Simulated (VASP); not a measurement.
# GW-BSE spectrum of SnS2 (Berndtite-2T), part 2 of 5

Wanted: the lowest vertical excitons of SnS2 (Berndtite-2T) and its absorption. The cell is of the CdI2 type, one of the forms listed for this formula. The start is a cell from a database of measured crystal structures.

VASP 6.6.1, plane waves and PAW; the level of theory is named at each step.

So far. Step 2 (Relaxation): At LDA, with these data sets, the largest force is down to 7.2e-4 eV/Å.

The database entry behind the starting cell differs from later determinations by our own check (c about 0.5 % short), so it need not match the best structure at ambient conditions.

## 3. Ground state

This step: LDA; plane waves and PAW (Sn_d_GW, S_GW) (VASP 6.6.1).

The orbitals come from a self-consistent LDA run with a tight EDIFF and a narrow smearing. KPOINTS_OPT adds the bands along a path, which shows whether the mesh holds the band edges.

INCAR reads:

```
SYSTEM = SnS2
PREC = Accurate
ENCUT = 300
EDIFF = 1E-08
NELM = 100
ISMEAR = 0
SIGMA = 0.01
LREAL = .FALSE.
ALGO = Normal
GGA = CA
NBANDS = 19
LORBIT = 11
LWAVE = .TRUE.
LCHARG = .FALSE.
KPAR = 8
```

POSCAR reads:

```
SnS2
1.0
    3.6390000000      0.0000000000      0.0000000000
   -1.8195000000      3.1514664444      0.0000000000
    0.0000000000      0.0000000000      5.8680000000
Sn S
1 2
Direct
    0.0000000000      0.0000000000      0.0000000000
    0.6666666667      0.3333333333      0.7495504682
    0.3333333333      0.6666666667      0.2504495318
```

KPOINTS reads:

```
Automatic mesh
0
Gamma
6 6 4
0 0 0
```

KPOINTS_OPT reads:

```
Line mode
12
Line-mode
Reciprocal
  0.00000000   0.00000000   0.00000000 GAMMA
  0.50000000   0.00000000   0.00000000 M

  0.50000000   0.00000000   0.00000000 M
  0.33333333   0.33333333   0.00000000 K

  0.33333333   0.33333333   0.00000000 K
  0.00000000   0.00000000   0.00000000 GAMMA

  0.00000000   0.00000000   0.00000000 GAMMA
  0.00000000   0.00000000   0.50000000 A

  0.00000000   0.00000000   0.50000000 A
  0.50000000   0.00000000   0.50000000 L

  0.50000000   0.00000000   0.50000000 L
  0.33333333   0.33333333   0.50000000 H

  0.33333333   0.33333333   0.50000000 H
  0.00000000   0.00000000   0.50000000 A

  0.50000000   0.00000000   0.50000000 L
  0.50000000   0.00000000   0.00000000 M

  0.33333333   0.33333333   0.00000000 K
  0.33333333   0.33333333   0.50000000 H
```

Potentials, in the order of the species: Sn_d_GW and S_GW (LDA family, release 64).

Started as:

```bash
mpirun -np 8 vasp_std
```

Output:

```text
[banner, memory and clock lines left out]
running    8 mpi-ranks, on    1 nodes
 distrk:  each k-point on    1 cores,    8 groups
 distr:  one band on    1 cores,    1 groups

 POSCAR found type information on POSCAR SnS
 POSCAR found :  2 types and       3 ions
 [... a notice as in an earlier step ...]

 LDA part: xc-table for (Slater(with rela. corr.)+CA(PZ))
 , standard interpolation
 POSCAR, INCAR and KPOINTS ok, starting setup
 FFT: planning ... GRIDC
 FFT: planning ... GRID_SOFT
 FFT: planning ... GRID
 WAVECAR not read
 entering main loop
       N       E                     dE             d eps       ncg     rms          rms(c)
DAV:   1     0.141995981951E+03    0.14200E+03   -0.86778E+03  1297   0.383E+03
DAV:   2    -0.305475980595E+01   -0.14505E+03   -0.13927E+03  1517   0.658E+02
DAV:   3    -0.152296963858E+02   -0.12175E+02   -0.12090E+02  1484   0.110E+02
DAV:   4    -0.155550373262E+02   -0.32534E+00   -0.32479E+00  1586   0.141E+01
DAV:   5    -0.155710040571E+02   -0.15967E-01   -0.15964E-01  1422   0.253E+00    0.914E+00
DAV:   6    -0.150839248035E+02    0.48708E+00   -0.97220E-01  1512   0.307E+01    0.564E+00
DAV:   7    -0.150309526914E+02    0.52972E-01   -0.23945E-01  1274   0.632E+00    0.207E+00
DAV:   8    -0.150265813158E+02    0.43714E-02   -0.26295E-02  1234   0.411E+00    0.135E-01
DAV:   9    -0.150260571222E+02    0.52419E-03   -0.43162E-03  1398   0.160E+00    0.796E-02
DAV:  10    -0.150260962241E+02   -0.39102E-04   -0.76316E-04  1484   0.236E-01    0.257E-02
DAV:  11    -0.150260891560E+02    0.70680E-05   -0.75499E-05  1418   0.100E-01    0.155E-02
DAV:  12    -0.150260887264E+02    0.42960E-06   -0.63711E-06  1225   0.331E-02    0.441E-03
DAV:  13    -0.150260884923E+02    0.23413E-06   -0.18827E-06  1452   0.226E-02    0.104E-03
DAV:  14    -0.150260885144E+02   -0.22083E-07   -0.20430E-07  1232   0.459E-03    0.708E-04
DAV:  15    -0.150260885090E+02    0.53537E-08   -0.79730E-09   790   0.288E-03
   1 F= -.15026089E+02 E0= -.15026089E+02  d E =-.185967E-77
 Start KPOINTS_OPT (optional k-point list driver)
k-point batch [1-24\108]
       N       E                     dE             ncg
DAV:   1    -0.932261503717E+03   -0.13526E+05     1278
DAV:   2    -0.433719743156E+04   -0.34049E+04     1544
DAV:   3    -0.461464959632E+04   -0.27745E+03     1456
DAV:   4    -0.462195300798E+04   -0.73034E+01     1560
DAV:   5    -0.462236991806E+04   -0.41691E+00     1418
DAV:   6    -0.462239135293E+04   -0.21435E-01     1626
DAV:   7    -0.462239160527E+04   -0.25234E-03     1304
DAV:   8    -0.462239161389E+04   -0.86137E-05     1602
DAV:   9    -0.462239161416E+04   -0.27297E-06     1274
DAV:  10    -0.462239161417E+04   -0.62100E-08     1128
[...]
k-point batch [97-108\108]
       N       E                     dE             ncg
DAV:   1     0.782111042386E+04   -0.92423E+04      613
DAV:   2     0.609761087297E+04   -0.17235E+04      770
DAV:   3     0.595303738991E+04   -0.14457E+03      761
DAV:   4     0.594930493983E+04   -0.37325E+01      813
DAV:   5     0.594912592288E+04   -0.17902E+00      736
DAV:   6     0.594911644271E+04   -0.94802E-02      821
DAV:   7     0.594911635773E+04   -0.84979E-04      704
DAV:   8     0.594911635423E+04   -0.34961E-05      794
DAV:   9     0.594911635412E+04   -0.11768E-06      720
DAV:  10     0.594911635411E+04   -0.29286E-08      514
 writing wavefunctions
```

Wall time 4.8 s (8 MPI ranks of Intel Xeon 6975P-C (Granite Rapids), shared host); peak memory 1.3 GiB; 34 s of CPU time.

From OUTCAR (step 3):

```text
The static configuration has the point symmetry D_3d.

 Found     24 irreducible k-points:

   k-points           NKPTS =     24   k-points in BZ     NKDIM =     24   number of bands    NBANDS=     19

   dimension x,y,z NGX =    24 NGY =   24 NGZ =   36
   dimension x,y,z NGXF=    48 NGYF=   48 NGZF=   72

   ENCUT  =  300.0 eV  22.05 Ry    4.70 a.u.   5.14  5.14  8.29*2*pi/ulx,y,z

   NELECT =      26.0000    total number of electrons

 E-fermi :   3.8422

 k-point     1 :       0.0000    0.0000    0.0000
  band No.  band energies     occupation
    ...
      9       3.0399      2.00000
     10       3.0399      2.00000
     11       3.3410      2.00000
     12       3.3410      2.00000
     13       3.7122      2.00000
     14       5.4549      0.00000
     15       7.1560      0.00000
     16       8.9831      0.00000
     17       8.9831      0.00000
     18      12.5079      0.00000
    ...

 k-point     2 :       0.1667    0.0000    0.0000
  band No.  band energies     occupation
    ...
      9       1.1065      2.00000
     10       2.2595      2.00000
     11       2.2599      2.00000
     12       3.5802      2.00000
     13       3.6674      2.00000
     14       6.4793      0.00000
     15       7.9755      0.00000
     16       9.0358      0.00000
     17       9.4695      0.00000
     18      11.4404      0.00000
    ...

  Total       -0.5351964     -0.5351964     -0.6640750      0.0000000      0.0000000      0.0000000
  in kB      -12.7420393    -12.7420393    -15.8104006      0.0000000      0.0000000      0.0000000
  external PRESSURE =     -13.7648264 kB  Pullay stress =       0.0000000 kB

  energy-cutoff  :      300.00
  volume of cell :       67.30
      direct lattice vectors                 reciprocal lattice vectors
     3.639000000  0.000000000  0.000000000     0.274800769  0.158656298  0.000000000
    -1.819500000  3.151466444  0.000000000     0.000000000  0.317312596  0.000000000
     0.000000000  0.000000000  5.868000000     0.000000000  0.000000000  0.170415815

 POSITION                                       TOTAL-FORCE (eV/Angst)
 -----------------------------------------------------------------------------------
      0.00000      0.00000      0.00000         0.000000      0.000000      0.000000
      1.81950      1.05049      4.39836         0.000000     -0.000000      0.020823
     -0.00000      2.10098      1.46964        -0.000000      0.000000     -0.020823
 -----------------------------------------------------------------------------------
    total drift:                               -0.000000      0.000000      0.000000

  FREE ENERGIE OF THE ION-ELECTRON SYSTEM (eV)
  ---------------------------------------------------
  free  energy   TOTEN  =       -15.0260885090 eV

  energy  without entropy=      -15.0260885090  energy(sigma->0) =      -15.02608851

 total charge
# of ion       s       p       d       f       tot
--------------------------------------------------
    1        0.978   1.011  10.241   0.052  12.282
    2        1.364   2.294   0.031   0.000   3.689
    3        1.364   2.294   0.031   0.000   3.689
--------------------------------------------------
tot          3.705   5.599  10.304   0.052  19.660

[... 3 parts as in an earlier step ...]

[... 6 further parts left out ...]
```

Numbers from this step:

```yaml
free_energy_toten: -15.03 eV
fermi_energy: 3.842 eV
pressure: -1.376 GPa
least_gap_on_mesh_and_path: 1.242 eV
least_direct_gap_on_mesh_and_path: 1.743 eV
```

The highest empty bands on the path are converged less tightly, to about 0.1 eV. The electronic bands at the labelled points (eV, zero at the valence-band top; v1 is the highest filled band, c1 the lowest empty one):

| point | v4 | v3 | v2 | v1 | c1 | c2 | c3 | c4 |
| --- | --- | --- | --- | --- | --- | --- | --- | --- |
| Γ | -0.69 | -0.38 | -0.38 | -0.01 | 1.73 | 3.43 | 5.26 | 5.26 |
| M | -2.84 | -2.63 | -1.13 | -0.31 | 1.57 | 4.24 | 5.72 | 5.94 |
| K | -3.65 | -3.32 | -1.50 | -1.50 | 1.84 | 6.82 | 6.82 | 7.59 |
| Γ | -0.69 | -0.38 | -0.38 | -0.01 | 1.73 | 3.43 | 5.26 | 5.26 |
| A | -0.78 | -0.78 | -0.24 | -0.24 | 2.96 | 3.51 | 4.99 | 4.99 |
| L | -2.46 | -1.87 | -0.80 | -0.68 | 1.33 | 4.45 | 5.30 | 6.22 |
| H | -4.20 | -3.72 | -0.37 | -0.37 | 2.95 | 5.14 | 5.14 | 6.88 |
| A | -0.78 | -0.78 | -0.24 | -0.24 | 2.96 | 3.51 | 4.99 | 4.99 |
| jump to L | -2.46 | -1.87 | -0.80 | -0.68 | 1.33 | 4.45 | 5.30 | 6.22 |
| M | -2.84 | -2.63 | -1.13 | -0.31 | 1.57 | 4.24 | 5.72 | 5.94 |
| jump to K | -3.65 | -3.32 | -1.50 | -1.50 | 1.84 | 6.82 | 6.82 | 7.61 |
| H | -4.20 | -3.72 | -0.37 | -0.37 | 2.95 | 5.14 | 5.14 | 6.88 |

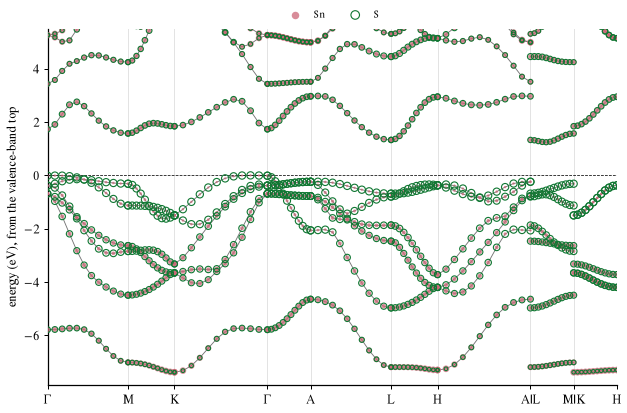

Electronic bands along the path; dots are coloured as in the legend, and their area grows with the weight.

The cell has a gap of 1.24 eV on mesh and path. Spin-orbit coupling is left out, which can shift or reorder these edges.

## 4. Empty bands

The next step needs empty bands that the ground-state run didn't converge, so the Hamiltonian is diagonalised exactly for NBANDS bands, in a single step. LOPTICS writes the k-derivatives of the orbitals (WAVEDER), which give the long-wavelength limit of the screening.

INCAR reads:

```
SYSTEM = SnS2
PREC = Accurate
ENCUT = 300
ISMEAR = 0
SIGMA = 0.01
LREAL = .FALSE.
GGA = CA
NBANDS = 160
ALGO = Exact
NELM = 1
LWAVE = .TRUE.
LCHARG = .FALSE.
LOPTICS = .TRUE.
NEDOS = 1000
CSHIFT = 0.1
```

POSCAR is that of step 3.

KPOINTS is that of step 3.

Started as:

```bash
mpirun -np 8 vasp_std
```

Output:

```text
[banner, memory and clock lines left out]
running    8 mpi-ranks, on    1 nodes
 distrk:  each k-point on    8 cores,    1 groups
 distr:  one band on    1 cores,    8 groups

 POSCAR found type information on POSCAR SnS
 POSCAR found :  2 types and       3 ions
 [... a notice as in an earlier step ...]

 LDA part: xc-table for (Slater(with rela. corr.)+CA(PZ))
 , standard interpolation
 found WAVECAR, reading the header
  number of bands has changed, file:    19 present:   160
  trying to continue reading WAVECAR, but it might fail
 POSCAR, INCAR and KPOINTS ok, starting setup
 FFT: planning ... GRIDC
 FFT: planning ... GRID_SOFT
 FFT: planning ... GRID
 reading WAVECAR
 random initialization beyond band           19
 the WAVECAR file was read successfully
 initial charge from wavefunction
 entering main loop
       N       E                     dE             d eps       ncg     rms          rms(c)
DIA:   1    -0.150260885117E+02   -0.15026E+02    0.00000E+00     0   0.000E+00
   1 F= -.15026089E+02 E0= -.15026089E+02  d E =-.329612E-21
 writing wavefunctions
 optical routines
 imaginary and real dielectric function
 recalculating local potential from charge density
 direction            1
 direction            2
 direction            3
```

It took 5 s on 8 MPI ranks; peak memory 1.4 GiB.

Parts of OUTCAR (step 4):

```text
The static configuration has the point symmetry D_3d.

 Found     24 irreducible k-points:

   k-points           NKPTS =     24   k-points in BZ     NKDIM =     24   number of bands    NBANDS=    160

   NELECT =      26.0000    total number of electrons

 E-fermi :   3.7750

 k-point     1 :       0.0000    0.0000    0.0000
  band No.  band energies     occupation
    ...
      9       3.0399      2.00000
     10       3.0399      2.00000
     11       3.3411      2.00000
     12       3.3411      2.00000
     13       3.7123      2.00000
     14       5.4549      0.00000
     15       7.1560      0.00000
     16       8.9831      0.00000
     17       8.9831      0.00000
     18      12.5078      0.00000
    ...

 k-point     3 :       0.3333    0.0000    0.0000
  band No.  band energies     occupation
    ...
      9      -0.3456      2.00000
     10       0.9061      2.00000
     11       1.4174      2.00000
     12       3.2086      2.00000
     13       3.4945      2.00000
     14       5.6974      0.00000
     15       8.1995      0.00000
     16       9.7574      0.00000
     17       9.8477      0.00000
     18      10.7820      0.00000
    ...

  Total       -0.5340868     -0.5340868     -0.6640111      0.0000000      0.0000000      0.0000000
  in kB      -12.7156201    -12.7156201    -15.8088799      0.0000000      0.0000000      0.0000000
  external PRESSURE =     -13.7467067 kB  Pullay stress =       0.0000000 kB

 POSITION                                       TOTAL-FORCE (eV/Angst)
 -----------------------------------------------------------------------------------
      0.00000      0.00000      0.00000         0.000000      0.000000      0.000000
      1.81950      1.05049      4.39836        -0.000000     -0.000000      0.020685
     -0.00000      2.10098      1.46964         0.000000      0.000000     -0.020685
 -----------------------------------------------------------------------------------
    total drift:                               -0.000000      0.000000      0.000000

  FREE ENERGIE OF THE ION-ELECTRON SYSTEM (eV)
  ---------------------------------------------------
  free  energy   TOTEN  =       -15.0260885117 eV

  energy  without entropy=      -15.0260885117  energy(sigma->0) =      -15.02608851

 plasma frequency squared (from intraband transitions) (eV^2)
  --------------------------------------------------------------------------------------
       0.000       0.000      -0.000
       0.000       0.000      -0.000
       0.000      -0.000       0.000

[... 8 parts as in an earlier step ...]

[... 4 further parts left out ...]
```

WAVECAR now holds 160 bands for 26 electrons. Its independent-particle dielectric tensor has xx, yy, zz = 10.3, 10.3, 9.3 on this mesh, which isn't tested for convergence in mesh or bands and lacks local fields.

(Continued in part 3 of 5.)

[Lines on the potential files, build, host, timing and source positions are cut from VASP's logs without a mark.]

[Logs are printed without paths, hosts, clocks, repeated set-up lines and the standing remarks that a program may print on its own settings, such as how far it seeks lower states.]

[Hosts, paths, dates, database ids (printed as entryN), source tags and the programs' standing remarks are cut or masked in the printed files.]

[Pressures printed for these runs are not shown converged in the cutoff: they can be off by several GPa and have the wrong sign.]

[In band tables of VASP the shares of atoms and orbitals are scaled to a sum of 1 inside the atoms' spheres.]
